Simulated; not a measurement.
# Run report: Ga$_{8}$N$_{8}$O, geometry relaxation (part 1 of 4)

- system: Ga$_{8}$N$_{8}$O (slab, 17 atoms in the cell)
- method: DFT PBE, scalar-relativistic, plane waves, PAW, PAW set soft_1, spin-polarised

The structure derives from an entry of the Crystallography Open Database. The input holds or restrains some coordinates. Forces given for the steps count only the free coordinates. Figures and captions count atoms from 1; the log counts them from 0 in places.

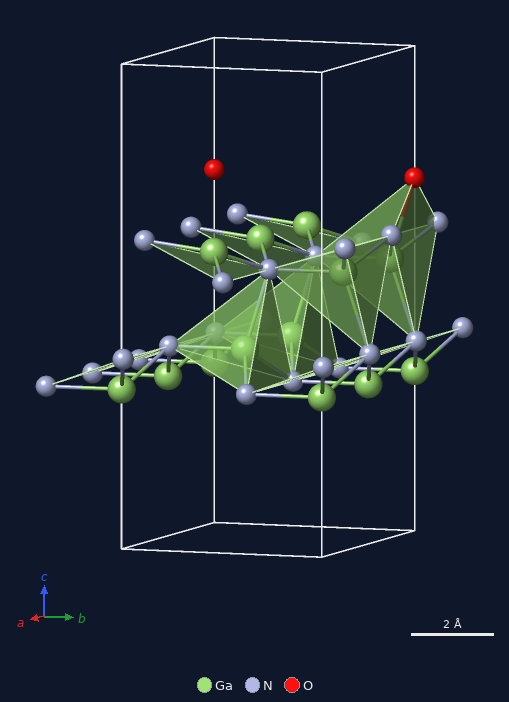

The input geometry (polyhedral view of the cell of the calculation, with the vacuum cut short, seen slightly off an axis; polyhedra are completed across the faces of the cell). An atom can appear more than once, as a periodic image.

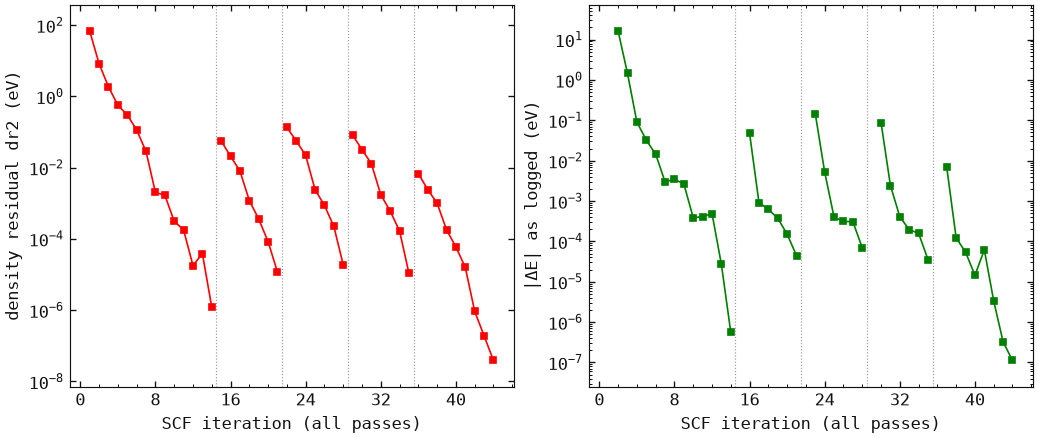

Convergence of the self-consistent field: density residual dr2 and size of the energy change against the SCF iteration. The dotted lines part the SCF passes of the relaxation: geometry steps, rejected trials and re-solves on a re-selected basis. The 5 passes take 7 to 14 iterations each, 44 in all.

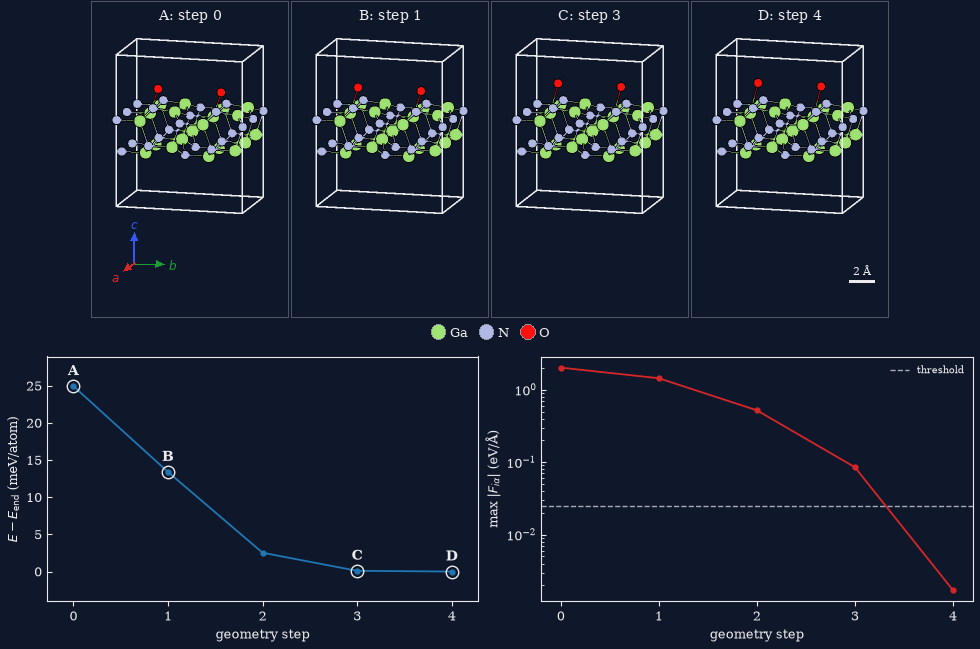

Frames of the restrained relaxation (ball-and-stick view of the 1 × 2 repeat of the cell, with the vacuum cut short (origin shifted), seen slightly off an axis) above the curves, on which the letters mark them (the first geometry is step 0 here and step 1 in the log).

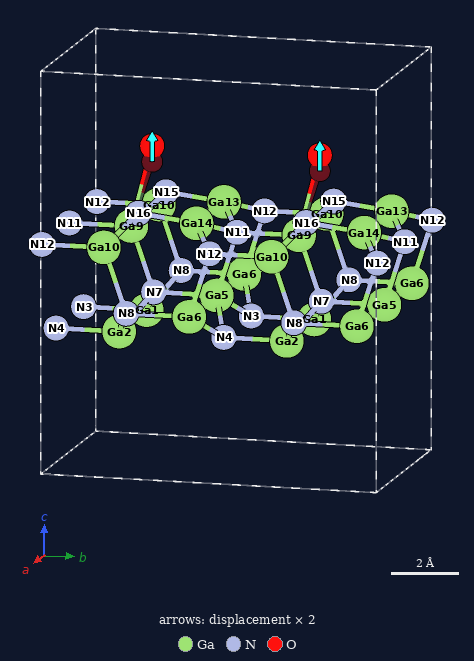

Start (faint) and end (solid) with the displacements as teal arrows, magnified 2 times (ball-and-stick view of the 1 × 2 repeat of the cell, with the vacuum cut short (origin shifted), seen slightly off an axis). O17 moves most: 0.49 Å. Ga and N stay in place. The cell stays as it was. Among the contacts that change: Ga9–O17 2.123 → 2.593 Å. Among the angles that change: N7–Ga9–O17 143.1° → 146.4°, N11–Ga9–O17 108.2° → 104.9°. Over 4 geometry steps the energy falls by 24.9 meV per atom. The largest force component goes from 2 to 0.0017 eV/Å. (Atoms are counted from 1 in the order of the input.)

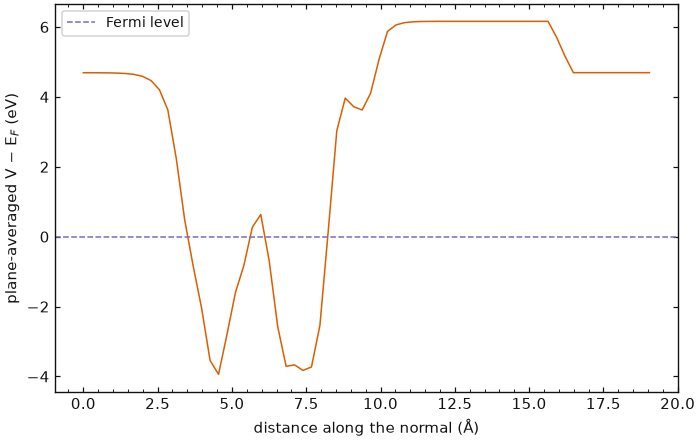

Plane average of the electrostatic potential energy of an electron across the cell, from the Fermi level. The vacuum level lies 6.16 eV above the Fermi level on the upper side and 4.69 eV on the lower.

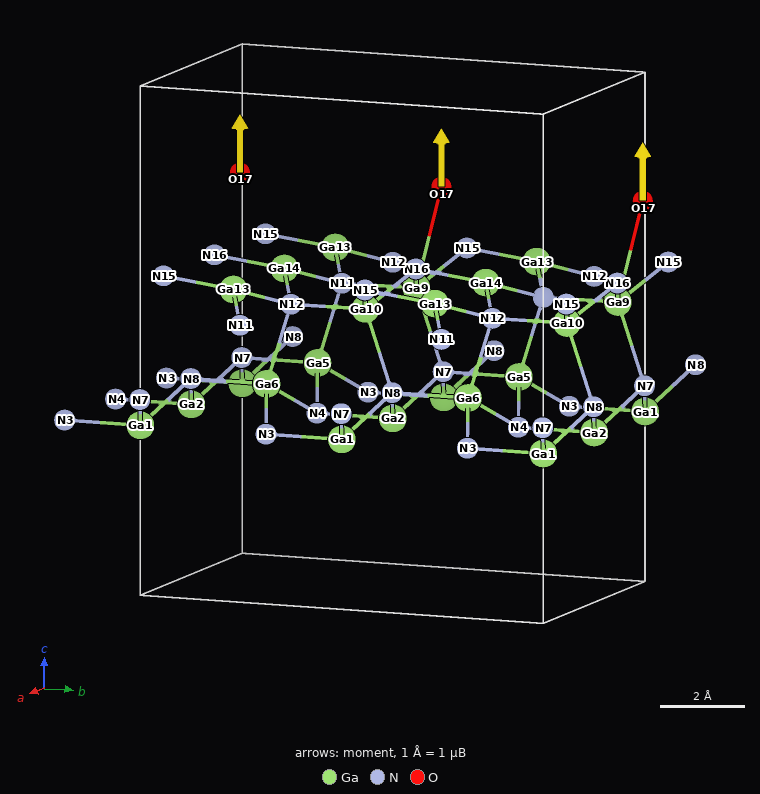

Magnetic moments of the sites as yellow arrows (ball-and-stick view of the 1 × 2 repeat of the cell, with the vacuum cut short, seen slightly off an axis; bonded neighbours outside the cell are drawn too; atoms are numbered from 1 in the order of the input); small moments hardly show. The run is collinear, so the axis drawn is arbitrary. Site moments: O17 (1.48 μB); N15, N16 (0.13 μB). They are counted near the atoms and needn't add up to the moment of the cell.

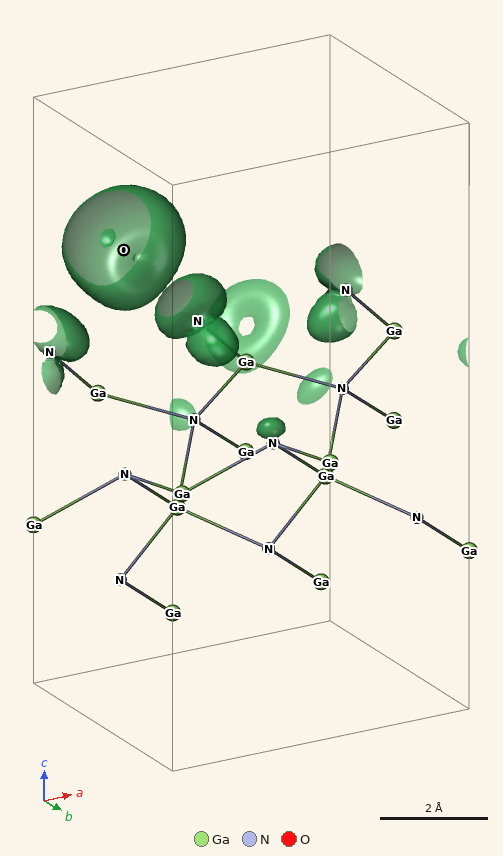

Isosurface of the spin density at +0.03 e/Å³ (green), seen at an oblique angle. Sticks mark near contacts. The spin density sits on O: +1.5 μB in one cell of 17 atoms: a single local moment. The cell of the calculation (17 atoms) carries 2.0 μB net. The fields are those of the smooth PAW valence density.

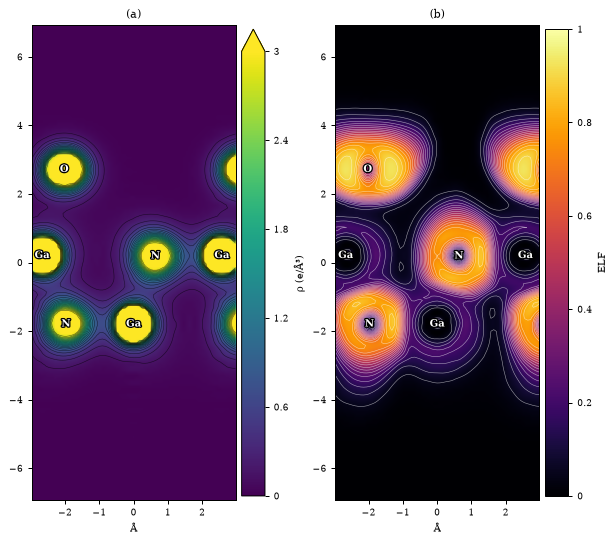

(a) valence charge density (pseudo); (b) ELF on the (100) plane of the calculation cell, a cut from vacuum to vacuum. Ga–N (1.94 Å): ρ at the midpoint is about 0.76 e/Å³; the ELF is about 0.45 at the midpoint. Ga–N (2.08 Å): ρ at the midpoint is about 0.56 e/Å³; the ELF is about 0.40 at the midpoint. The density dies away to nearly zero in the vacuum.

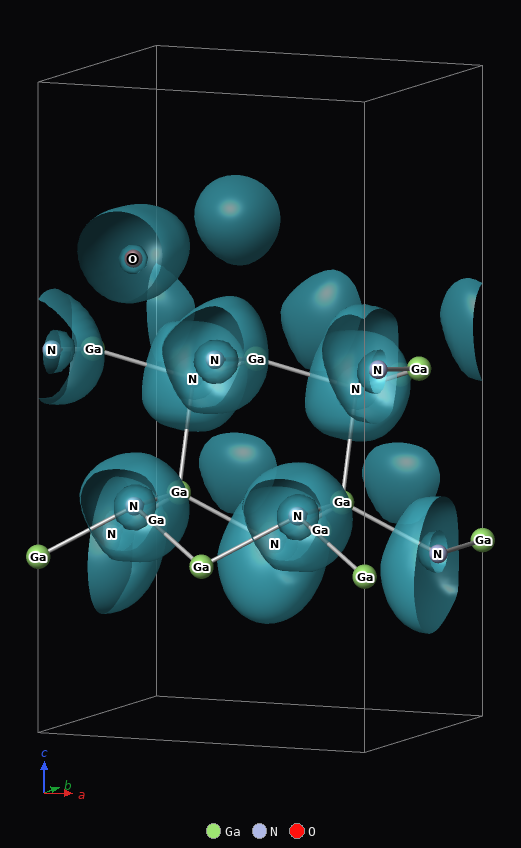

Isosurface of the electron localisation function at 0.6 (cyan), seen slightly off an axis. Only the valence region is drawn (cores and ρ < 0.01 e/Å³ removed). Sticks mark near contacts. Values along the shortest contacts: Ga–N (1.83 Å): the ELF is about 0.55 at the midpoint.

These pictures come from the run below.

**The input**
```yaml
crystal:
  lattice:
    - [6.4373054514, 0.0, 0.0]
    - [0.0, 5.2434880734, 0.0]
    - [0.0, 0.0, 19.1910778269]
  atoms:
    - { symbol: Ga, position: [0.0, 0.0008659249, 0.2084301901] }
    - { symbol: Ga, position: [0.5, 0.0008659249, 0.2084301901] }
    - { symbol: "N", position: [0.0, 0.6241340751, 0.2084301901] }
    - { symbol: "N", position: [0.5, 0.6241340751, 0.2084301901] }
    - { symbol: Ga, position: [0.25, 0.5008659249, 0.2568456578] }
    - { symbol: Ga, position: [0.75, 0.5008659249, 0.2568456578] }
    - { symbol: "N", position: [0.25, 0.1241340751, 0.2568456578] }
    - { symbol: "N", position: [0.75, 0.1241340751, 0.2568456578] }
    - { symbol: Ga, position: [0.25, 0.9918618156, 0.3610150164] }
    - { symbol: Ga, position: [0.75, 0.9918618156, 0.3610150164] }
    - { symbol: "N", position: [0.25, 0.6214454689, 0.360282998] }
    - { symbol: "N", position: [0.75, 0.6214454689, 0.360282998] }
    - { symbol: Ga, position: [0.0, 0.4623164221, 0.3897090819] }
    - { symbol: Ga, position: [0.5, 0.4623164221, 0.3897090819] }
    - { symbol: "N", position: [0.0, 0.1155219646, 0.4007632034] }
    - { symbol: "N", position: [0.5, 0.1155219646, 0.4007632034] }
    - { symbol: O, position: [0.25, 0.1155219646, 0.4663482359], spin: 2.0 }
basis:
  ecutwfc: 420
kpoints:
  mp_grid: { grid: [4, 5, 1] }
hamiltonian:
  xc: pbe
  pseudopotentials: { kind: paw, paw: { folder: soft_1 } }
scf:
  occupations: { method: gaussian, width: 0.05 }
output:
  forces: true
  eigenvalues: true
  populations: true
  write_density: true
  write_potential: true
  elf: true
  volumetric_format: npy
magnetization:
  spin_polarized: true
relax:
  adjacent_minimum: "off"
  f_tol: 0.025
  max_steps: 16
  constraints:
    - { sites: [0, 1, 2, 3, 4, 5, 6, 7, 8, 9, 10, 11, 12, 13, 14, 15] }
    - { sites: [16], fix: xy }
efield:
  axis: 3
  dipole_correction: true
  ramp_width: 0.04
```

Launch command:
```bash
dft run input.yaml --threads 4 --pin off --max-ram 12288MiB --backend cpu --events-out ev --progress --plain --runs-dir out
```

**The program's output**
```
Engine: dft, aarch64-unknown-linux-gnu
Pseudopotentials: kind: paw
Pseudopotential: Ga, paw, valence charge 13, recommended cutoff 420 eV (normal), [file]
Pseudopotential: N, paw, valence charge 5, recommended cutoff 420 eV (normal), [file]
Pseudopotential: O, paw, valence charge 6, recommended cutoff 420 eV (normal), [file]
Functional definition: PBE
  parameter kappa = 0.804
  parameter beta = 0.06672455060314922
  exchange = pbe_x(kappa = kappa, mu = beta*pi^2/3)
  correlation = pbe_c(beta = beta)
Crystal: 17 atoms, lattice volume = 647.774 Å³
Basis set: ecut = 420 eV, 12697 PW (Γ), exchange–correlation on 90×72×270 points (8 copies of the dense FFT grid, shifted against one another)
Bands: 93, of which v1, the nominal top of the filled ones, is band 75 counted from 1 (74 counted from 0)
Symmetry: 2 space group operations
k-points: 9 of 20 (time reversal used)
Non-local potential: Ga, projectors of the file, l = 0: 2, l = 1: 2, l = 2: 3, l = 3: 1
Non-local potential: N, projectors of the file, l = 0: 2, l = 1: 2, l = 2: 1
Non-local potential: O, projectors of the file, l = 0: 2, l = 1: 2, l = 2: 1
PAW form: soft (Blöchl's): semilocal exchange-correlation on the pseudo side does not see the compensation charge
PAW one-centre angular grid: Ga, 590 points (default); XC on 64 Gauss nodes
PAW one-centre angular grid: N, 110 points (default); XC on 64 Gauss nodes
PAW one-centre angular grid: O, 110 points (default); XC on 64 Gauss nodes
Initial density: superposition of atomic densities (neutral atoms: chi_scale 0, normalization atom)
Starting moments: Σ|m| = 2 μB on 1 of 17 sites
Initial wavefunctions: pseudopotential atomic-orbital guess
Functional: x = pbe(κ = 0.804, μ = 0.2195149727645171), c = pbe(β = 0.06672455060314922)
```

The PBE relaxation behind this (17 atoms in its input) took 3.4 min on 4 threads of Arm Neoverse V2, with a peak memory of 2 GiB. The host was shared, and the program was a development build.
